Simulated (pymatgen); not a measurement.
# Simulated neutron powder pattern of NbAs

NbAs, tetragonal, space group I4₁md (No. 109), a = 3.452 Å and c = 11.680 Å. What is shown is a simulation from the crystal structure: neutrons of 2.52 Å, from 5° to 150°, kinematic theory, the atoms at rest. Lines under 0.5 % of the strongest are left out.

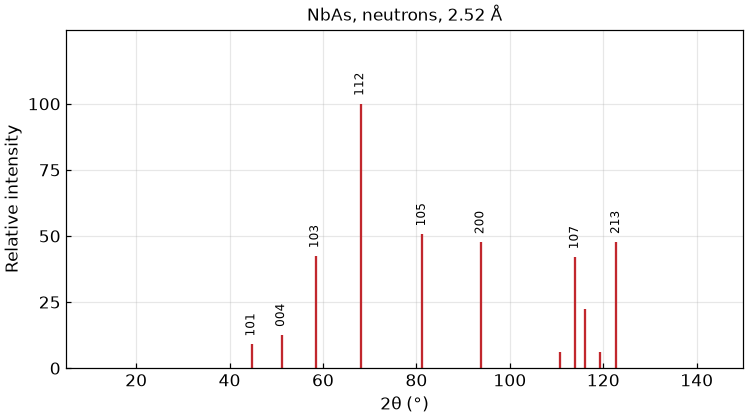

The strongest line is (112) at 2θ = 68.04°, which by Bragg's law belongs to a spacing of 2.252 Å. The next strongest, (105) at 81.28°, reaches 51 % of it. The lines (004) and (008) are orders of reflection by the same planes, stacked along the long c axis. For every line h + k + l is even: the cell is body-centred, and the other reflections cancel.

Measured cost: 1.6 s on 1 thread of Intel Xeon Platinum 8488C (Sapphire Rapids), shared host (pymatgen, neutron powder pattern, NbAs).
